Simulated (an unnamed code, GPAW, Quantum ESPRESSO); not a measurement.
# Angle-resolved view of monolayer T-VS2, part 4 of 8

Wanted: the bands by layer, the work function or ionisation potential, and valence spectra of monolayer T-VS2.

unnamed code, Quantum ESPRESSO 7.5 and GPAW 26.7.0; DFT, PBEsol, plane-wave PAW, default files, scalar-relativistic (the session's first sound run).

So far, work function, upper face (eV): step 3 (relaxation) 5.49; step 4 (bands by layer) 5.47.

## Step 5: The same cell in Quantum ESPRESSO

This step: DFT, PBEsol, plane waves, ultrasoft GBRV pseudopotentials, scalar-relativistic (Quantum ESPRESSO 7.5).

The main run's cell is run in Quantum ESPRESSO, with other potentials, to see which digits hang on the program.

File scf.in:

```
&control
  calculation = 'scf'
  prefix = 'pes'
  outdir = './tmp'
  pseudo_dir = './pp'
  tprnfor = .true.
/
&system
  ibrav = 0
  nat = 3
  ntyp = 2
  ecutwfc = 40.0
  ecutrho = 200.0
  occupations = 'smearing'
  nbnd = 21
  smearing = 'fd'
  degauss = 0.00367
  nspin = 2
  starting_magnetization(2) = 0.154
/
&electrons
  conv_thr = 1.8e-08
  mixing_beta = 0.3
  electron_maxstep = 120
  mixing_mode = 'local-TF'
/
ATOMIC_SPECIES
S 32.0600 s_pbesol_v1.4.uspp.F.UPF
V 50.9415 v_pbesol_v1.4.uspp.F.UPF
CELL_PARAMETERS angstrom
 3.089636977 0.000000000 -0.000000000
 -1.544818489 2.675704111 0.000000000
 -0.000000000 -0.000000000 17.840477926
ATOMIC_POSITIONS crystal
S 0.333333333 0.666666667 0.582808155
V -0.000000000 0.000000000 0.500000000
S 0.666666667 0.333333333 0.417191845
K_POINTS automatic
18 18 1 0 0 0
```

Launch:

```console
OMP_NUM_THREADS=1 mpirun -n 4 pw.x -nk 4 -in scf.in > scf.out
```

The program printed:

```text
Program PWSCF v.7.5 starts

     This program is part of the open-source Quantum ESPRESSO suite
     for quantum simulation of materials; please cite
         "P. Giannozzi et al., J. Phys.:Condens. Matter 21 395502 (2009);
         "P. Giannozzi et al., J. Phys.:Condens. Matter 29 465901 (2017);
         "P. Giannozzi et al., J. Chem. Phys. 152 154105 (2020);
          URL
     in publications or presentations arising from this work. More details at

     Parallel version (MPI & OpenMP), running on       4 processor cores
     Number of MPI processes:                 4
     Threads/MPI process:                     1

     MPI processes distributed on     1 nodes
     214562 MiB available memory on the printing compute node when the environment starts

     Current dimensions of program PWSCF are:
     Max number of different atomic species (ntypx) = 10
     Max number of k-points (npk) =  40000
     Max angular momentum in pseudopotentials (lmaxx) =  4
     Message from routine setup:
     using ibrav=0 with symmetry is DISCOURAGED, use correct ibrav instead

     K-points division:     npool     =       4
     Subspace diagonalization in iterative solution of the eigenvalue problem:
     a serial algorithm will be used

     G-vector sticks info
     --------------------
     sticks:   dense  smooth     PW     G-vecs:    dense   smooth      PW
     Sum         475     379    121                47521    34017    5979

     Using Slab Decomposition

     bravais-lattice index     =            0
     lattice parameter (alat)  =       5.8386  a.u.
     unit-cell volume          =     995.2877 (a.u.)^3
     number of atoms/cell      =            3
     number of atomic types    =            2
     number of electrons       =        25.00
     number of Kohn-Sham states=           21
     kinetic-energy cutoff     =      40.0000  Ry
     charge density cutoff     =     200.0000  Ry
     scf convergence threshold =      1.8E-08
     mixing beta               =       0.3000
     number of iterations used =            8  local-TF  mixing
     Exchange-correlation= SLA  PW   PSX  PSC
                           (   1   4  10   8   0   0   0)

     celldm(1)=   5.838568  celldm(2)=   0.000000  celldm(3)=   0.000000
     celldm(4)=   0.000000  celldm(5)=   0.000000  celldm(6)=   0.000000

     crystal axes: (cart. coord. in units of alat)
               a(1) = (   1.000000   0.000000  -0.000000 )
               a(2) = (  -0.500000   0.866025   0.000000 )
               a(3) = (  -0.000000  -0.000000   5.774296 )

     reciprocal axes: (cart. coord. in units 2 pi/alat)
               b(1) = (  1.000000  0.577350  0.000000 )
               b(2) = (  0.000000  1.154701  0.000000 )
               b(3) = (  0.000000  0.000000  0.173181 )

     PseudoPot. # 1 for S  read from file:
     ./pp/s_pbesol_v1.4.uspp.F.UPF
     Pseudo is Ultrasoft + core correction, Zval =  6.0
     Generated by new atomic code, or converted to UPF format
     Using radial grid of  907 points,  6 beta functions with:
                l(1) =   0
                l(2) =   0
                l(3) =   1
                l(4) =   1
                l(5) =   2
                l(6) =   2
     Q(r) pseudized with  8 coefficients,  rinner =    1.300   1.300   1.300
                                                       1.300   1.300

     PseudoPot. # 2 for V  read from file:
     ./pp/v_pbesol_v1.4.uspp.F.UPF
     Pseudo is Ultrasoft + core correction, Zval = 13.0
     Generated by new atomic code, or converted to UPF format
     Using radial grid of  853 points,  6 beta functions with:
                l(1) =   0
                l(2) =   0
                l(3) =   1
                l(4) =   1
                l(5) =   2
                l(6) =   2
     Q(r) pseudized with  8 coefficients,  rinner =    1.100   1.100   1.100
                                                       1.100   1.100

     atomic species   valence    mass     pseudopotential
     S                 6.00    32.06000     S ( 1.00)
     V                13.00    50.94150     V ( 1.00)

     Starting magnetic structure
     atomic species   magnetization
     S               0.000
     V               0.154

     12 Sym. Ops., with inversion, found

   Cartesian axes

     site n.     atom                  positions (alat units)
         1        S      tau(   1) = (  -0.0000000   0.5773503   3.3653067  )
         2        V      tau(   2) = (  -0.0000000   0.0000000   2.8871479  )
         3        S      tau(   3) = (   0.5000000   0.2886751   2.4089891  )

     number of k points=    37  Fermi-Dirac smearing, width (Ry)=  0.0037
                       cart. coord. in units 2pi/alat
        k(    1) = (   0.0000000   0.0000000   0.0000000), wk =   0.0030864
        k(    2) = (   0.0000000   0.0641500   0.0000000), wk =   0.0185185
        k(    3) = (   0.0000000   0.1283001   0.0000000), wk =   0.0185185
        k(    4) = (   0.0000000   0.1924501   0.0000000), wk =   0.0185185
        k(    5) = (   0.0000000   0.2566001   0.0000000), wk =   0.0185185
        k(    6) = (   0.0000000   0.3207501   0.0000000), wk =   0.0185185
        k(    7) = (   0.0000000   0.3849002   0.0000000), wk =   0.0185185
        k(    8) = (   0.0000000   0.4490502   0.0000000), wk =   0.0185185
        k(    9) = (   0.0000000   0.5132002   0.0000000), wk =   0.0185185
        k(   10) = (   0.0000000  -0.5773503   0.0000000), wk =   0.0092593
        k(   11) = (   0.0555556   0.0962250   0.0000000), wk =   0.0185185
        k(   12) = (   0.0555556   0.1603751   0.0000000), wk =   0.0370370
        k(   13) = (   0.0555556   0.2245251   0.0000000), wk =   0.0370370
        k(   14) = (   0.0555556   0.2886751   0.0000000), wk =   0.0370370
        k(   15) = (   0.0555556   0.3528252   0.0000000), wk =   0.0370370
        k(   16) = (   0.0555556   0.4169752   0.0000000), wk =   0.0370370
[...]
k(   30) = (   0.1666667   0.5452753   0.0000000), wk =   0.0370370
        k(   31) = (   0.2222222   0.3849002   0.0000000), wk =   0.0185185
        k(   32) = (   0.2222222   0.4490502   0.0000000), wk =   0.0370370
        k(   33) = (   0.2222222   0.5132002   0.0000000), wk =   0.0370370
        k(   34) = (   0.2222222   0.5773503   0.0000000), wk =   0.0185185
        k(   35) = (   0.2777778   0.4811252   0.0000000), wk =   0.0185185
        k(   36) = (   0.2777778   0.5452753   0.0000000), wk =   0.0370370
        k(   37) = (   0.3333333   0.5773503   0.0000000), wk =   0.0061728

[...]
total energy              =    -193.20777643 Ry
     estimated scf accuracy    <       0.00000016 Ry

     total magnetization       =     0.30 Bohr mag/cell
     absolute magnetization    =     0.36 Bohr mag/cell

     iteration # 20     ecut=    40.00 Ry     beta= 0.30
     Davidson diagonalization with overlap
     ethr =  6.59E-10,  avg # of iterations =  2.3

     negative rho (up, down):  9.797E-04 1.266E-03

     total energy              =    -193.20777658 Ry
     estimated scf accuracy    <       0.00000004 Ry

     total magnetization       =     0.30 Bohr mag/cell
     absolute magnetization    =     0.36 Bohr mag/cell

     iteration # 21     ecut=    40.00 Ry     beta= 0.30
     Davidson diagonalization with overlap
     ethr =  1.78E-10,  avg # of iterations =  2.7

     negative rho (up, down):  9.821E-04 1.270E-03

     Magnetic moment per site  (integrated on atomic sphere of radius R)
     atom   1 (R=0.309)  charge=  3.8602  magn= -0.0067
     atom   2 (R=0.309)  charge= 10.6568  magn=  0.2499
     atom   3 (R=0.309)  charge=  3.8602  magn= -0.0067

     End of self-consistent calculation

 ------ SPIN UP ------------

          k = 0.0000 0.0000 0.0000 (  4189 PWs)   bands (ev):

   -64.8927 -38.8224 -38.8114 -38.8114 -15.1301 -13.8814  -6.1829  -3.1054
    -3.1054  -2.7478  -0.5464  -0.5464  -0.4658   0.4047   0.4047   3.2801
     3.2801   4.5011   4.7968   5.5492   6.6513

          k = 0.0000 0.0642 0.0000 (  4237 PWs)   bands (ev):

   -64.8920 -38.8212 -38.8175 -38.8128 -15.0790 -13.8527  -6.1266  -3.4107
    -3.0888  -2.4919  -0.7928  -0.6980  -0.4924   0.4444   0.5284   3.0799
     3.2342   4.5684   4.8638   5.6180   6.7952

          k = 0.0000 0.1283 0.0000 (  4220 PWs)   bands (ev):

   -64.8900 -38.8353 -38.8178 -38.8169 -14.9280 -13.7683  -5.9610  -3.8572
    -3.0465  -2.2156  -1.4432  -0.9968  -0.5334   0.5250   0.7423   2.6461
     3.1275   4.7633   5.0615   5.8143   7.0855

          k = 0.0000 0.1925 0.0000 (  4210 PWs)   bands (ev):

   -64.8869 -38.8623 -38.8231 -38.8124 -14.6841 -13.6335  -5.6965  -4.3044
    -3.0032  -2.4453  -1.9394  -1.2843  -0.6271   0.6157   0.8924   2.2703
     3.0265   5.0743   5.3804   6.1233   7.4333

          k = 0.0000 0.2566 0.0000 (  4216 PWs)   bands (ev):

   -64.8831 -38.8953 -38.8307 -38.8059 -14.3604 -13.4576  -5.3585  -4.7202
    -3.3798  -2.9966  -1.9921  -1.4829  -0.8049   0.7025   0.9346   2.1745
     2.9799   5.4926   5.8009   6.5376   7.7963

          k = 0.0000 0.3208 0.0000 (  4244 PWs)   bands (ev):

   -64.8791 -38.9302 -38.8388 -38.7989 -13.9786 -13.2538  -5.1995  -4.8845
    -4.3164  -3.0537  -2.2062  -1.5610  -1.0158   0.8111   0.8933   2.3757
     2.9870   5.9850   6.2689   7.0412   7.4169

          k = 0.0000 0.3849 0.0000 (  4258 PWs)   bands (ev):

   -64.8753 -38.9629 -38.8464 -38.7924 -13.5755 -13.0386  -5.6237  -5.0615
    -4.5216  -3.1578  -2.5336  -1.5446  -1.1771   0.8212   0.9549   2.7379
     3.0190   6.2025   6.7707   6.9592   7.4162

          k = 0.0000 0.4491 0.0000 (  4268 PWs)   bands (ev):

   -64.8723 -38.9894 -38.8526 -38.7870 -13.2144 -12.8268  -6.2231  -5.4272
    -4.2362  -3.2652  -2.7940  -1.4907  -1.2875   0.7589   1.1045   3.0514
     3.1200   5.8978   6.4424   7.4022   7.5170

          k = 0.0000 0.5132 0.0000 (  4256 PWs)   bands (ev):

[...]
3.3938   5.6328   6.1318   7.1783   7.9924

          k = 0.0000-0.5774 0.0000 (  4248 PWs)   bands (ev):

[...]
3.4857   5.5481   6.0531   6.9929   8.0726

          k = 0.0556 0.0962 0.0000 (  4213 PWs)   bands (ev):

[...]
3.1200   4.6994   4.9962   5.7502   7.0035

          k = 0.0556 0.1604 0.0000 (  4212 PWs)   bands (ev):

[...]
2.9524   4.9519   5.2551   6.0019   7.3072

          k = 0.0556 0.2245 0.0000 (  4227 PWs)   bands (ev):

[...]
2.8643   5.3173   5.6272   6.3631   7.6704

          k = 0.0556 0.2887 0.0000 (  4236 PWs)   bands (ev):

[...]
2.8869   5.7828   6.0814   6.8272   7.8484

          k = 0.0556 0.3528 0.0000 (  4249 PWs)   bands (ev):

[...]
2.9873   6.2476   6.5472   7.3114   7.5019

          k = 0.0556 0.4170 0.0000 (  4258 PWs)   bands (ev):

[...]
3.1526   6.1921   6.8417   7.1478   7.6344

          k = 0.0556 0.4811 0.0000 (  4260 PWs)   bands (ev):

[...]
------ SPIN DOWN ----------

[...]
k = 0.0000-0.5774 0.0000 (  4248 PWs)   bands (ev):

[...]
k = 0.1667 0.5453 0.0000 (  4261 PWs)   bands (ev):

[...]
3.4473   6.5102   6.7502   8.4793   8.9877

          k = 0.2222 0.3849 0.0000 (  4270 PWs)   bands (ev):

[...]
3.4279   6.9621   7.1579   7.8309   8.2945

          k = 0.2222 0.4491 0.0000 (  4274 PWs)   bands (ev):

[...]
3.4639   6.9121   7.2148   7.9579   8.7242

          k = 0.2222 0.5132 0.0000 (  4262 PWs)   bands (ev):

[...]
3.3543   6.8191   7.0993   8.1025   9.3246

          k = 0.2222 0.5774 0.0000 (  4262 PWs)   bands (ev):

   -64.5786 -38.7185 -38.6450 -38.4581 -12.6111 -12.4723  -6.1810  -5.4954
    -4.3782  -3.8802  -3.4310  -3.0725   0.2715   1.0383   1.2467   2.2796
     3.2600   6.8017   7.0295   8.1796   9.5406

          k = 0.2778 0.4811 0.0000 (  4270 PWs)   bands (ev):

   -64.5791 -38.7095 -38.6496 -38.4589 -12.6151 -12.5746  -5.8108  -5.5398
    -4.5008  -3.9123  -3.4747  -3.0973   0.5921   0.6693   1.3143   2.1232
     3.3148   6.9683   7.2268   7.9644   9.3220

          k = 0.2778 0.5453 0.0000 (  4273 PWs)   bands (ev):

   -64.5782 -38.7044 -38.6642 -38.4573 -12.5207 -12.4711  -5.8318  -5.5017
    -4.8695  -3.9479  -3.3946  -3.2472   0.5900   0.8838   1.1505   2.3579
     3.0679   6.8431   7.4940   7.9128   9.3574

          k = 0.3333 0.5774 0.0000 (  4266 PWs)   bands (ev):

   -64.5778 -38.6862 -38.6862 -38.4567 -12.4580 -12.4580  -5.5026  -5.5026
    -5.3341  -3.9629  -3.3504  -3.3504   0.8497   0.8497   0.9415   2.7008
     2.7008   6.8137   7.8336   7.8336   8.9555

     the Fermi energy is    -0.3825 ev

!    total energy              =    -193.20777675 Ry
     estimated scf accuracy    <       0.00000002 Ry
     smearing contrib. (-TS)   =      -0.00111361 Ry
     internal energy E=F+TS    =    -193.20666314 Ry

     The total energy is F=E-TS. E is the sum of the following terms:
     one-electron contribution =    -970.09589490 Ry
     hartree contribution      =     485.68679218 Ry
     xc contribution           =     -36.22634055 Ry
     ewald contribution        =     327.42878013 Ry

     total magnetization       =     0.30 Bohr mag/cell
     absolute magnetization    =     0.36 Bohr mag/cell

     convergence has been achieved in  21 iterations

     negative rho (up, down):  9.821E-04 1.270E-03

     Forces acting on atoms (cartesian axes, Ry/au):

     atom    1 type  1   force =    -0.00000000    0.00000000    0.00216137
     atom    2 type  2   force =     0.00000000    0.00000000    0.00000000
     atom    3 type  1   force =     0.00000000    0.00000000   -0.00216137

     Total force =     0.003057     Total SCF correction =     0.000338
     SCF correction compared to forces is large: reduce conv_thr to get better values

     XML data file, charge density, pseudopotentials, collected wavefunctions

     Called by init_run:

     Called by electrons:

     Called by c_bands:

     Called by *egterg:

     Called by h_psi:

     General routines

     Parallel routines

=------------------------------------------------------------------------------=
   JOB DONE.
=------------------------------------------------------------------------------=
```

This step gave:

```yaml
free_energy: -2628.7257 eV
fermi_energy: -0.3825 eV
absolute_magnetization: 0.36 μB
magnetization: 0.3 μB
site_moments: -0.0067, 0.2499, -0.0067 μB
```

The cell carries a net spin moment of 0.30 μB and an absolute one of 0.36 μB.

## Step 6: Quantum ESPRESSO: planar potential

pp.x writes the bare plus Hartree potential and average.x takes its planar mean, whose flat part in the vacuum is the vacuum level.

File pp.in:

```
&inputpp
  prefix = 'pes'
  outdir = './tmp'
  filplot = 'v.dat'
  plot_num = 11
/
```

File average.in:

```
1
v.dat
1.0
400
3
3.779
```

Launch:

```console
OMP_NUM_THREADS=1 pp.x -in pp.in > pp.out
OMP_NUM_THREADS=1 average.x < average.in > average.out
```

The program printed:

```text
[banner, memory and clock lines left out]
Program POST-PROC v.7.5 starts

          URL

     ./tmp/pes.save/

     IMPORTANT: XC functional enforced from input :
     Exchange-correlation= PBESOL
                           (   1   4  10   8   0   0   0)
     Any further DFT definition will be discarded
     Please, verify this is what you really want

     G-vector sticks info

     negative rho (up, down):  9.821E-04 1.270E-03

     Calling punch_plot, plot_num =  11
     Writing data to file  v.dat
     Message from routine chdens:
     namelist plot not found or invalid, exiting

Note: The following floating-point exceptions are signalling: IEEE_DENORMAL
```

Numbers from this step:

```yaml
work_function_upper_face: 5.467 eV
work_function_lower_face: 5.467 eV
```

From the Fermi level. The planar mean, electrostatic potential by z:

```tsv
z (Å)	planar mean, electrostatic potential (eV)
0	5.47
1	5.47
2	5.47
3	5.47
4	5.47
5	5.44
6	4.92
7	-6.68
8	-7.10
9	-16.3
10	-9.99
11	-2.41
12	5.14
13	5.45
14	5.47
15	5.47
16	5.47
17	5.47
```

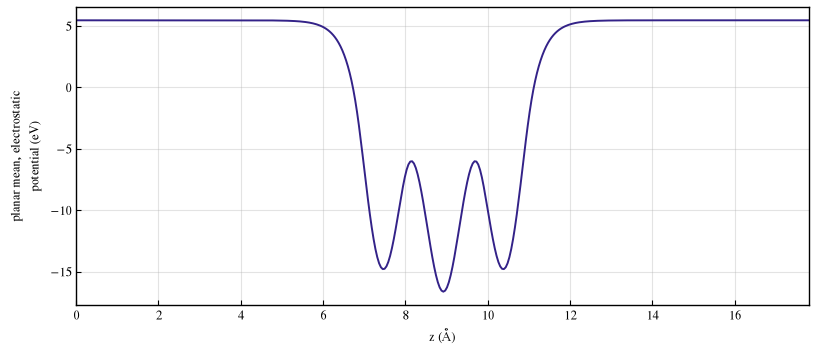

Planar mean, electrostatic potential, plotted against z.

(Continued in part 5 of 8.)

[Logs are printed without paths, hosts, clocks, repeated set-up lines and the standing remarks that a program may print on its own settings, such as how far it seeks lower states.]

[Hosts, paths, dates, database ids (printed as entryN), source tags and the programs' standing remarks are cut or masked in the printed files.]

[Maps of the electrostatic potential energy from the unnamed code leave out the sawtooth potential of an applied field or a dipole correction, so their vacuum need not be flat; work functions include it.]
